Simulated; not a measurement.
## AcCl3 (P6_3/m): V_Cl-Be_Ac, q = 0

How does the lattice of AcCl3 (P6_3/m) respond to V_Cl-Be_Ac at charge 0, and which states lie at the filling edge? The model is a cell of 48 host atoms with 1 site emptied and Be put on another atom's site.

Calculated with an electronic-structure code; plane-wave PAW DFT, PBEsol; relaxation and single points of a defect supercell.

**1. Starting point**

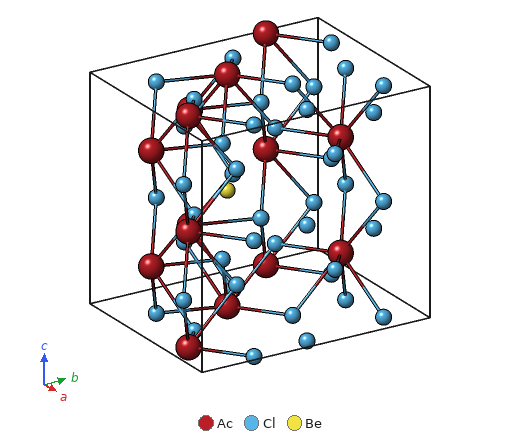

The starting structure, seen slightly off an axis (actinium red, chlorine blue, beryllium yellow). Bonds to atoms that aren't drawn are left out. Some periodic images of atoms are drawn too.

The cell holds 47 atoms: 11 Ac, 35 Cl and 1 Be. Cell: a = 13.170 Å, b = 13.170 Å, c = 8.994 Å, α = 90.0°, β = 90.0°, γ = 120.0°. It derives from AcCl3 (space group P6_3/m). Nearest the centre at fractional (0.464, 0.413, 0.625): Be29 at 1.50 Å, Cl20 at 2.86 Å, Cl44 at 2.86 Å, Cl8 at 2.91 Å, Cl32 at 2.91 Å, Ac27 at 3.80 Å, Ac3 at 3.80 Å, Cl38 at 3.81 Å.

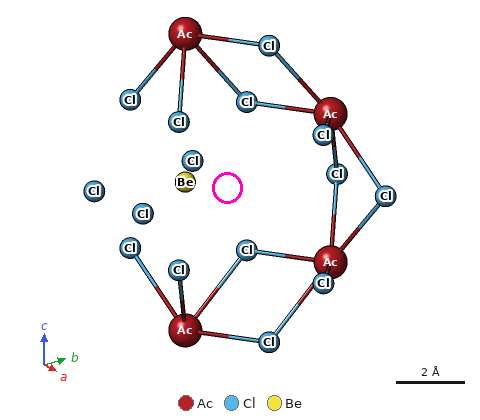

The atoms within 5 Å of the centre. A ring marks the centre wherever it is empty. Bonds to atoms that aren't drawn are left out.

Structure file:

```xyz
47
Lattice="11.4055 6.5849 0.0000 -11.4055 6.5849 0.0000 0.0000 0.0000 8.9940" Properties=species:S:1:pos:R:3 pbc="T T T"
Ac   -3.8018    2.1950    3.3728
Ac    3.8018    2.1950    3.3728
Ac    0.0000    8.7799    3.3728
Ac   -7.6036    4.3900    1.1243
Ac    0.0000    4.3900    1.1243
Ac    7.6036    4.3900    1.1243
Cl   -5.6104    4.5883    3.3728
Cl    1.9933    4.5883    3.3728
Cl   -1.8085   11.1733    3.3728
Cl   -2.9770    4.0204    1.1243
Cl    4.6267    4.0204    1.1243
Cl    0.8248   10.6054    1.1243
Cl    1.8085    1.9966    1.1243
Cl   -1.9933    8.5816    1.1243
Cl    5.6104    8.5816    1.1243
Cl   -0.8248    2.5645    3.3728
Cl   -4.6267    9.1495    3.3728
Cl    2.9770    9.1495    3.3728
Cl   -8.7721    6.0170    3.3728
Cl   -1.1684    6.0170    3.3728
Cl    6.4352    6.0170    3.3728
Cl   -6.4352    7.1529    1.1243
Cl    1.1684    7.1529    1.1243
Cl    8.7721    7.1529    1.1243
Ac   -3.8018    2.1950    7.8698
Ac    3.8018    2.1950    7.8698
Ac    0.0000    8.7799    7.8698
Ac   -7.6036    4.3900    5.6213
Be    0.0000    4.3900    5.6213
Ac    7.6036    4.3900    5.6213
Cl   -5.6104    4.5883    7.8698
Cl    1.9933    4.5883    7.8698
Cl   -1.8085   11.1733    7.8698
Cl   -2.9770    4.0204    5.6213
Cl    4.6267    4.0204    5.6213
Cl    0.8248   10.6054    5.6213
Cl    1.8085    1.9966    5.6213
Cl   -1.9933    8.5816    5.6213
Cl    5.6104    8.5816    5.6213
Cl   -0.8248    2.5645    7.8698
Cl   -4.6267    9.1495    7.8698
Cl    2.9770    9.1495    7.8698
Cl   -8.7721    6.0170    7.8698
Cl   -1.1684    6.0170    7.8698
Cl    6.4352    6.0170    7.8698
Cl   -6.4352    7.1529    5.6213
Cl    8.7721    7.1529    5.6213
```

Screening for the image-charge correction: ε∞ = (3.43, 3.43, 3.72), ε0 = (7.27, 7.27, 9.66), from a response run on this crystal (DFPT, PBEsol) at that run's own cell.

The cell's shortest repeat is 9.0 Å.

**2. Relaxation, PBEsol**

Random displacements of about 0.08 Å break the site symmetry at the start, so that the relaxation can reach a distorted minimum if there is one. Forces are taken at one point at (¼, ¼, ¼).

q0.relax/input.yaml reads:

```yaml
crystal:
  lattice:
    - [11.40546705, 6.58494953, 0.0]
    - [-11.4054671, 6.58494944, 0.0]
    - [0.0, 0.0, 4.49702315]
  atoms:
    - { symbol: Ac, position: [0.0, 0.33333333, 0.75] }
    - { symbol: Ac, position: [0.33333333, 0.0, 0.75] }
    - { symbol: Ac, position: [0.66666667, 0.66666667, 0.75] }
    - { symbol: Ac, position: [0.0, 0.66666667, 0.25] }
    - { symbol: Ac, position: [0.33333333, 0.33333333, 0.25] }
    - { symbol: Ac, position: [0.66666667, 0.0, 0.25] }
    - { symbol: Cl, position: [0.10244526, 0.59434648, 0.75] }
    - { symbol: Cl, position: [0.43577859, 0.26101315, 0.75] }
    - { symbol: Cl, position: [0.76911192, 0.92767981, 0.75] }
    - { symbol: Cl, position: [0.17476544, 0.43577859, 0.25] }
    - { symbol: Cl, position: [0.50809878, 0.10244526, 0.25] }
    - { symbol: Cl, position: [0.84143211, 0.76911192, 0.25] }
    - { symbol: Cl, position: [0.23088808, 0.07232019, 0.25] }
    - { symbol: Cl, position: [0.56422141, 0.73898685, 0.25] }
    - { symbol: Cl, position: [0.89755474, 0.40565352, 0.25] }
    - { symbol: Cl, position: [0.15856789, 0.23088808, 0.75] }
    - { symbol: Cl, position: [0.49190122, 0.89755474, 0.75] }
    - { symbol: Cl, position: [0.82523456, 0.56422141, 0.75] }
    - { symbol: Cl, position: [0.07232019, 0.84143211, 0.75] }
    - { symbol: Cl, position: [0.40565352, 0.50809878, 0.75] }
    - { symbol: Cl, position: [0.73898685, 0.17476544, 0.75] }
    - { symbol: Cl, position: [0.26101315, 0.82523456, 0.25] }
    - { symbol: Cl, position: [0.59434648, 0.49190122, 0.25] }
    - { symbol: Cl, position: [0.92767981, 0.15856789, 0.25] }
  supercell: [1, 1, 2]
  defects: [{ vacancy: 46 }, { substitution: { at: 28, symbol: Be } }]
basis:
  ecutwfc: 420
  xc_grid: 2
hamiltonian:
  xc: pbesol
kpoints:
  mp_grid: { grid: [1, 1, 1], shift: [0.25, 0.25, 0.25] }
scf:
  occupations: { method: fixed }
  max_iter: 60
output:
  forces: true
  charged_corrections:
    epsilon: [3.43, 3.43, 3.72]
    static_epsilon: [7.27, 7.27, 9.66]
    defect_position: [0.46384, 0.412617, 0.625]
relax:
  f_tol: 0.02
  max_steps: 80
  random_displacement: { amplitude: 0.08, seed: 6677 }
checkpoint:
  write: "../q0.relax.run"
  compress: false
  write_wavefunctions: true
  write_every: 100000
```

Command:

```sh
$ dft run input.yaml --threads 4 --pin off --max-ram 7536MiB --backend cpu --events-out ev --progress --plain --runs-dir out
```

Numbers of over 12 decimals in the logs are rounded to 6 here.

The program printed:

```text
[... repeated set-up lines and file paths are left out, and long positions are rounded to six places ...]
Warning: basis.ecutwfc = 420 eV is below the records' recommended 590 eV, and the density's cutoff is lower with it unless basis.ecutrho_ratio is high enough to keep the records' density cutoff: compare with a run at a higher cutoff
Engine: dft, aarch64-unknown-linux-gnu
Pseudopotentials: kind: paw
Pseudopotential: Ac, paw, valence charge 21, recommended cutoff 590 eV (normal), Ac.paw
Pseudopotential: Cl, paw, valence charge 7, recommended cutoff 420 eV (normal), Cl.paw
Pseudopotential: Be, paw, valence charge 2, recommended cutoff 420 eV (normal), Be.paw
Functional definition: PBEsol
  exchange = pbesol_x
  correlation = pbesol_c
Crystal: 47 atoms, lattice volume = 1350.985 Å³
Basis set: ecut = 420 eV, 26359 PW (Γ), exchange–correlation on 200×200×144 points (8 copies of the dense FFT grid, shifted against one another)
Bands: 287, of which v1, the nominal top of the filled ones, is band 239 counted from 1 (238 counted from 0)
Symmetry: 1 space group operations
k-points: 1
Non-local potential: Ac, projectors of the file, l = 0: 3, l = 1: 3, l = 2: 3, l = 3: 3
Non-local potential: Cl, projectors of the file, l = 0: 2, l = 1: 2, l = 2: 2
Non-local potential: Be, projectors of the file, l = 0: 2, l = 1: 2, l = 2: 1
PAW form: soft (Blöchl's): semilocal exchange-correlation on the pseudo side does not see the compensation charge
PAW frozen core: Ac, regenerated for the run's functional, and the local potential with it (the file was generated under x = pbe(κ = 0.804, μ = 0.219515), c = pbe(β = 0.066725))
PAW frozen core: Cl, regenerated for the run's functional, and the local potential with it (the file was generated under x = pbe(κ = 0.804, μ = 0.219515), c = pbe(β = 0.066725))
PAW frozen core: Be, regenerated for the run's functional, and the local potential with it (the file was generated under x = pbe(κ = 0.804, μ = 0.219515), c = pbe(β = 0.066725))
PAW one-centre angular grid: Ac, 590 points (default); XC on 64 Gauss nodes
PAW one-centre angular grid: Cl, 110 points (default); XC on 64 Gauss nodes
PAW one-centre angular grid: Be, 110 points (default); XC on 64 Gauss nodes
Initial density: superposition of atomic densities (chi_scale 0.1, normalization cell, long waves kept (reshape's long-wave potential 0.42 eV rms))
Initial wavefunctions: pseudopotential atomic-orbital guess
Functional: x = pbesol(κ = 0.804, μ = 0.123457), c = pbesol(β = 0.046)
SCF iter   1: F=—  HF=-211827.878985 eV  |F-HF|=—  |Δ(HF+E_count)|=         —  Δρ=7.79e-2  dr2=2.59e2  ethr=3.10e-3  ⟨swp⟩=20.0  Hψ=2212  notcnv=0  defer=46
preconditioner: auto → Resta (q_TF=auto, 2.294 Å⁻¹)  ε∞=4.2  [insulator: Δε(μ)=0.272 eV  Ē_g=10.539 eV  n_scr=258 (ndim 8)  ℏωp=18.8 eV  f_vac=0.097  ε∞_Penn≈4.2  vacuum switching on, ρ_ref=8.1e-3 e/Å³]
SCF iter   2: F=—  HF=-211769.446737 eV  |F-HF|=—  |Δ(HF+E_count)|=    5.84e1  Δρ=2.10e-2  dr2=1.13e1  ethr=3.10e-3  ⟨swp⟩=7.0  Hψ=679  notcnv=0  defer=46
SCF iter   3: F=—  HF=-211767.741243 eV  |F-HF|=—  |Δ(HF+E_count)|=    1.71e0  Δρ=1.04e-2  dr2=2.50e0  ethr=2.36e-3  ⟨swp⟩=4.0  Hψ=704  notcnv=0  defer=46
SCF iter   4: F=—  HF=-211768.045208 eV  |F-HF|=—  |Δ(HF+E_count)|=   3.04e-1  Δρ=2.51e-3  dr2=1.23e-1  ethr=5.22e-4  ⟨swp⟩=5.0  Hψ=598  notcnv=0  defer=46
SCF iter   5: F=—  HF=-211768.317198 eV  |F-HF|=—  |Δ(HF+E_count)|=   2.72e-1  Δρ=6.91e-4  dr2=8.81e-3  ethr=2.57e-5  ⟨swp⟩=6.0  Hψ=758  notcnv=0  defer=46
SCF iter   6: F=—  HF=-211768.370007 eV  |F-HF|=—  |Δ(HF+E_count)|=   5.28e-2  Δρ=2.32e-4  dr2=1.18e-3  ethr=1.84e-6  ⟨swp⟩=6.0  Hψ=456  notcnv=0  defer=46
SCF iter   7: F=—  HF=-211768.385947 eV  |F-HF|=—  |Δ(HF+E_count)|=   1.59e-2  Δρ=8.38e-5  dr2=1.32e-4  ethr=2.46e-7  ⟨swp⟩=4.0  Hψ=420  notcnv=0  defer=46
SCF iter   8: F=—  HF=-211768.391403 eV  |F-HF|=—  |Δ(HF+E_count)|=   5.46e-3  Δρ=2.46e-5  dr2=1.00e-5  ethr=2.77e-8  ⟨swp⟩=3.0  Hψ=452  notcnv=0  defer=46
SCF iter   9: F=—  HF=-211768.391926 eV  |F-HF|=—  |Δ(HF+E_count)|=   5.23e-4  Δρ=7.75e-6  dr2=1.17e-6  ethr=2.09e-9  ⟨swp⟩=5.0  Hψ=961  notcnv=0
SCF iter  10: F=-211768.391959 eV  HF=-211768.391954 eV  |F-HF|=4.71e-6  |Δ(HF+E_count)|=   2.80e-5  Δρ=2.92e-6  dr2=1.46e-7  ethr=2.44e-10  ⟨swp⟩=2.0  Hψ=814  notcnv=0
SCF 1 converged in 10 iterations: F = -211768.391959 eV  dr2 = 1.46e-7
  greatest PAW one-centre occupation: 0.994 electrons in one spin orbital (limit 2), on the Ac atom at site 26 (counted from 0), in its partial waves of l = 2
relax step   1: F+E_penalty+E_count = -211768.39195920 eV  Δ(F+E_penalty+E_count) = +0.000e0 eV  max|allowed force component| = 1.104e0 eV/Å  Δτ_max = 0.0000 Å  (10 SCF iters, dr2 threshold 1.00e-5 eV, accepted)
[... the SCF cycles and remarks between the steps are left out from here to the last step ...]
relax step   2: F+E_penalty+E_count = -211769.74114246 eV  Δ(F+E_penalty+E_count) = -1.349e0 eV  max|allowed force component| = 6.267e-1 eV/Å  Δτ_max = 0.1950 Å  (8 SCF iters, dr2 threshold 7.62e-5 eV, accepted)
relax step   3: F+E_penalty+E_count = -211770.37803618 eV  Δ(F+E_penalty+E_count) = -6.369e-1 eV  max|allowed force component| = 9.315e-1 eV/Å  Δτ_max = 0.1995 Å  (7 SCF iters, dr2 threshold 2.45e-5 eV, accepted)
relax step   4: F+E_penalty+E_count = -211770.80636255 eV  Δ(F+E_penalty+E_count) = -4.283e-1 eV  max|allowed force component| = 1.169e0 eV/Å  Δτ_max = 0.1951 Å  (7 SCF iters, dr2 threshold 1.00e-4 eV, accepted)
relax step   5: F+E_penalty+E_count = -211771.12345142 eV  Δ(F+E_penalty+E_count) = -3.171e-1 eV  max|allowed force component| = 6.088e-1 eV/Å  Δτ_max = 0.1952 Å  (6 SCF iters, dr2 threshold 1.00e-4 eV, accepted)
relax step   6: F+E_penalty+E_count = -211771.44809174 eV  Δ(F+E_penalty+E_count) = -3.246e-1 eV  max|allowed force component| = 8.929e-1 eV/Å  Δτ_max = 0.1957 Å  (6 SCF iters, dr2 threshold 1.00e-4 eV, accepted)
relax step   7: F+E_penalty+E_count = -211771.79918672 eV  Δ(F+E_penalty+E_count) = -3.511e-1 eV  max|allowed force component| = 8.235e-1 eV/Å  Δτ_max = 0.1952 Å  (7 SCF iters, dr2 threshold 1.00e-4 eV, accepted)
relax step   8: F+E_penalty+E_count = -211772.07411646 eV  Δ(F+E_penalty+E_count) = -2.749e-1 eV  max|allowed force component| = 5.187e-1 eV/Å  Δτ_max = 0.1951 Å  (7 SCF iters, dr2 threshold 1.00e-4 eV, accepted)
relax step   9: F+E_penalty+E_count = -211772.36244986 eV  Δ(F+E_penalty+E_count) = -2.883e-1 eV  max|allowed force component| = 5.620e-1 eV/Å  Δτ_max = 0.1971 Å  (7 SCF iters, dr2 threshold 1.00e-4 eV, accepted)
relax step  10: F+E_penalty+E_count = -211772.59735599 eV  Δ(F+E_penalty+E_count) = -2.349e-1 eV  max|allowed force component| = 6.199e-1 eV/Å  Δτ_max = 0.2000 Å  (7 SCF iters, dr2 threshold 1.00e-4 eV, accepted)
relax step  11: F+E_penalty+E_count = -211772.76048171 eV  Δ(F+E_penalty+E_count) = -1.631e-1 eV  max|allowed force component| = 4.758e-1 eV/Å  Δτ_max = 0.1949 Å  (7 SCF iters, dr2 threshold 1.00e-4 eV, accepted)
relax step  12: F+E_penalty+E_count = -211772.87784033 eV  Δ(F+E_penalty+E_count) = -1.174e-1 eV  max|allowed force component| = 3.239e-1 eV/Å  Δτ_max = 0.2000 Å  (7 SCF iters, dr2 threshold 1.00e-4 eV, accepted)
relax step  13: F+E_penalty+E_count = -211772.91750330 eV  Δ(F+E_penalty+E_count) = -3.966e-2 eV  max|allowed force component| = 1.688e-1 eV/Å  Δτ_max = 0.1423 Å  (7 SCF iters, dr2 threshold 4.86e-5 eV, accepted)
relax step  14: F+E_penalty+E_count = -211772.92566965 eV  Δ(F+E_penalty+E_count) = -8.166e-3 eV  max|allowed force component| = 6.241e-2 eV/Å  Δτ_max = 0.0621 Å  (6 SCF iters, dr2 threshold 7.73e-6 eV, accepted)
relax step  15: F+E_penalty+E_count = -211772.92845633 eV  Δ(F+E_penalty+E_count) = -2.787e-3 eV  max|allowed force component| = 2.798e-2 eV/Å  Δτ_max = 0.0298 Å  (6 SCF iters, dr2 threshold 5.33e-7 eV, accepted)
relax step  16: F+E_penalty+E_count = -211772.92894755 eV  Δ(F+E_penalty+E_count) = -4.912e-4 eV  max|allowed force component| = 2.818e-2 eV/Å  Δτ_max = 0.0089 Å  (5 SCF iters, accepted)
SCF iter   1: F=—  HF=-211772.929241 eV  |F-HF|=—  |Δ(HF+E_count)|=         —  Δρ=1.91e-4  dr2=7.07e-4  ethr=1.34e-6  ⟨swp⟩=6.0  Hψ=676  notcnv=0  defer=46
SCF iter   2: F=—  HF=-211772.929009 eV  |F-HF|=—  |Δ(HF+E_count)|=   2.32e-4  Δρ=8.46e-5  dr2=8.19e-5  ethr=1.48e-7  ⟨swp⟩=2.0  Hψ=542  notcnv=0  defer=46
SCF iter   3: F=—  HF=-211772.929092 eV  |F-HF|=—  |Δ(HF+E_count)|=   8.34e-5  Δρ=2.23e-5  dr2=3.45e-6  ethr=1.71e-8  ⟨swp⟩=2.0  Hψ=475  notcnv=0  defer=45
SCF iter   4: F=—  HF=-211772.929146 eV  |F-HF|=—  |Δ(HF+E_count)|=   5.44e-5  Δρ=3.26e-6  dr2=1.37e-7  ethr=7.22e-10  ⟨swp⟩=2.0  Hψ=482  notcnv=0  defer=45
SCF iter   5: F=-211772.929152 eV  HF=-211772.929152 eV  |F-HF|=7.04e-7  |Δ(HF+E_count)|=   5.44e-6  Δρ=1.00e-6  dr2=1.62e-8  ethr=2.09e-11  ⟨swp⟩=5.0  Hψ=904  notcnv=0
SCF 17 converged in 5 iterations: F = -211772.929152 eV  dr2 = 1.62e-8
relax step  17: F+E_penalty+E_count = -211772.92915249 eV  Δ(F+E_penalty+E_count) = -2.049e-4 eV  max|allowed force component| = 2.917e-3 eV/Å  Δτ_max = 0.0047 Å  (5 SCF iters, accepted)
NSCF: frozen V_eff on 1 k-points
the band table was solved once a step of the walk had ended and its energy, with any forces and stress, was formed, with the checks that follow a solve (1519 applications of the Hamiltonian). They found nothing against the state; [...]
SCF converged after 5 iterations
Free energy (F): -211772.929152 eV
Harris-Foulkes:  -211772.929152 eV  (|F-HF|=7.04e-7)
Internal energy: -211772.929152 eV  (E = F + TS)
E sigma→0 (E₀):  -211772.929152 eV
Fermi energy:    4.598685 eV
--- Per-component energies (eV) ---
  E_band       = -8626.006602
  E_kinetic    = 10034.955330
  E_local      = -57898.389472  (includes V_loc(G=0)·N_el)
  E_nonlocal   = 8001.015825
  E_hartree    = 21347.809036
  E_xc         = -10492.647905
  E_vxc        = -6746.752916  (∫ρ·V_xc dr)
  E_paw        = -148785.754430  (= ΣΔE_a)
  E_vpaw       = -4713.269079  (= ΣTr[D̂ρ^β])
  E_aug_tail   = 0.815394  (compensation charges beyond the density's cutoff)
  E_ewald      = -33986.103484
  E_core_change = 5.370553  (= ΣΔE_core)
  E_smearing   = -0.000000  (= −TS)
  E_closure    = -0.000000  (closes the sum)
  Σ components = -211772.929152   (vs F -211772.929152, Δ=0.00e0)
--- Forces (eV/Å), atoms counted from 1 ---
  atom   1  Ac     0.00016987    -0.00043419     0.00006835
  atom   2  Ac     0.00069210    -0.00162898    -0.00026656
  atom   3  Ac    -0.00043775     0.00222719     0.00150051
  [... 4 atoms left out ...]
  atom   8  Cl    -0.00035911    -0.00179147     0.00120457
  [... 11 atoms left out ...]
  atom  20  Cl     0.00057051    -0.00017273    -0.00128571
  [... 6 atoms left out ...]
  atom  27  Ac     0.00001699     0.00180617    -0.00222787
  [... 1 atom left out ...]
  atom  29  Be    -0.00074374     0.00280586    -0.00142799
  [... 2 atoms left out ...]
  atom  32  Cl    -0.00226836     0.00126831     0.00058003
  [... 1 atom left out ...]
  atom  34  Cl    -0.00076117    -0.00003316     0.00034940
  [... 2 atoms left out ...]
  atom  37  Cl     0.00054401    -0.00074242     0.00022984
  atom  38  Cl     0.00005697    -0.00071222     0.00018379
  [... 5 atoms left out ...]
  atom  44  Cl    -0.00054316    -0.00064234     0.00016092
  [... 3 atoms left out ...]
  max |Σ_I F_I| component: 8.11e-5 eV/Å
--- Band table (eV) ---
  k-point 0: bands = ["-67.7863", "-67.7848", "-67.7746", "-67.7669", [... 279 left out ...] "11.2132", "11.2322", "11.2739", "11.2915"]
--- Relaxed structure (17 steps of the walk, 17 accepted, 0 SCFs on fresh bases) ---
  F+E_penalty+E_count = -211772.92915249 eV   max|allowed force component| = 2.917e-3 eV/Å
  atoms:
    - { symbol: Ac, position: [-2.8165108591521326e-5, 0.341672, 0.384992] }
    - { symbol: Ac, position: [0.332617, -0.014047, 0.375078] }
    - { symbol: Ac, position: [0.665120, 0.673840, 0.365422] }
    [... 4 atoms left out ...]
    - { symbol: Cl, position: [0.424880, 0.255799, 0.397309] }
    [... 11 atoms left out ...]
    - { symbol: Cl, position: [0.421552, 0.507324, 0.370125] }
    [... 6 atoms left out ...]
    - { symbol: Ac, position: [0.668815, 0.676473, 0.886036] }
    [... 1 atom left out ...]
    - { symbol: Be, position: [0.272634, 0.205010, 0.483789] }
    [... 2 atoms left out ...]
    - { symbol: Cl, position: [0.440059, 0.256048, 0.880634] }
    [... 1 atom left out ...]
    - { symbol: Cl, position: [0.165589, 0.437046, 0.624147] }
    [... 2 atoms left out ...]
    - { symbol: Cl, position: [0.215446, 0.071078, 0.613779] }
    - { symbol: Cl, position: [0.568107, 0.739148, 0.626920] }
    [... 5 atoms left out ...]
    - { symbol: Cl, position: [0.424232, 0.514423, 0.866478] }
    [... 3 atoms left out ...]
```

Run time: 4.8 min. Hardware: 4 threads of Arm Neoverse V2, shared host; peak memory 3.3 GiB.

Step by step:

```
step  energy less that of the first step (eV)  largest force component (eV/Å)
   1                                   0.0000                          1.1045
   2                                  -1.3492                          0.6267
   3                                  -1.9861                          0.9315
   4                                  -2.4144                          1.1694
   5                                  -2.7315                          0.6088
   6                                  -3.0561                          0.8929
   7                                  -3.4072                          0.8235
   8                                  -3.6822                          0.5187
   9                                  -3.9705                          0.5620
  10                                  -4.2054                          0.6199
  11                                  -4.3685                          0.4758
  12                                  -4.4859                          0.3239
  13                                  -4.5255                          0.1688
  14                                  -4.5337                          0.0624
  15                                  -4.5365                          0.0280
  16                                  -4.5370                          0.0282
  17                                  -4.5372                          0.0029
```

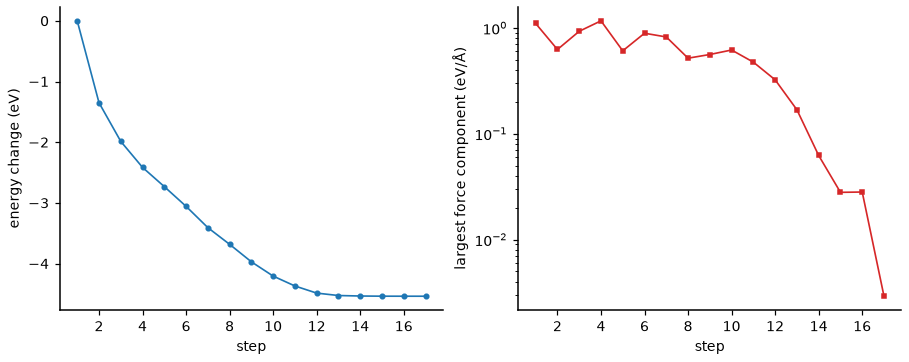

Energy and largest force along the relaxation.

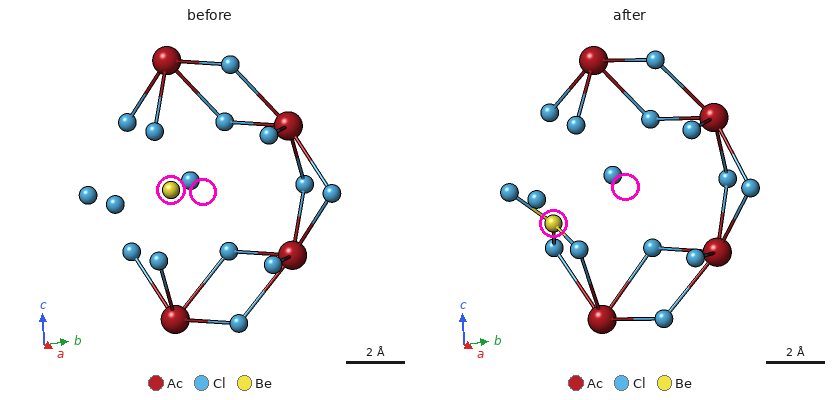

Before and after: the atoms that start within 5 Å of the centre. Be29, which moves most, is ringed if it is among them. A ring with no atom in it marks the empty centre. Bonds to atoms that aren't drawn are left out.

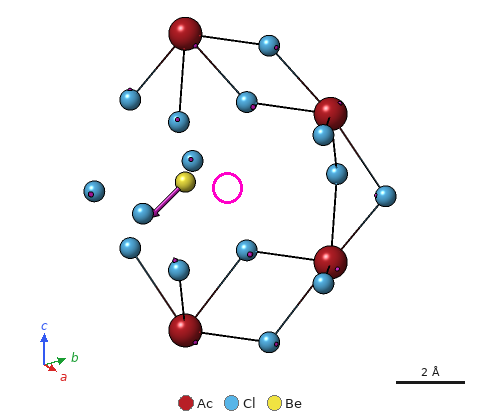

Displacements in the relaxation from the typed sites near the centre, scaled, the mean shift taken out; the longest in the cell stands for 1.93 Å. A ring marks the centre wherever it is empty. Bonds to atoms that aren't drawn are left out.

The atoms that moved most (Å, from the sites as typed, ahead of the random displacement, the mean shift of all atoms taken out):

```
atom      dx      dy      dz  length
Be29   0.771  -1.238  -1.268   1.933
 Ac5  -0.026   0.147  -0.184   0.237
 Cl8  -0.065  -0.099   0.202   0.234
Cl44   0.140   0.171  -0.075   0.233
Cl20   0.190   0.107  -0.042   0.222
Cl37  -0.162  -0.103  -0.099   0.216
 Ac2   0.152  -0.090   0.002   0.177
Ac27  -0.087   0.086   0.101   0.159
```

The largest force component ends at 0.0029 eV/Å, within the tolerance of 0.02 eV/Å. The energy fell by 4.54 eV, counted from the randomly displaced start.

The atoms nearest to the centre after the run:

```
atom  distance (Å)
Cl44         2.736
 Cl8         2.768
Cl20         2.796
Be29         2.923
Cl32         2.998
Cl38         3.804
 Ac3         3.898
Ac27         3.936
```

[end of part 1 of 2]

[Logs are printed without paths, hosts, clocks, repeated set-up lines and the standing remarks that a program may print on its own settings, such as how far it seeks lower states.]

[Hosts, paths, dates, database ids (printed as entryN), source tags and the programs' standing remarks are cut or masked in the printed files.]

[A defect's name tells the site on which it was built; relaxed atoms can leave that site.]

[For some hosts the program warned that the k-mesh of the response run may be too coarse for force constants and the static dielectric constant; such warnings are not shown here.]
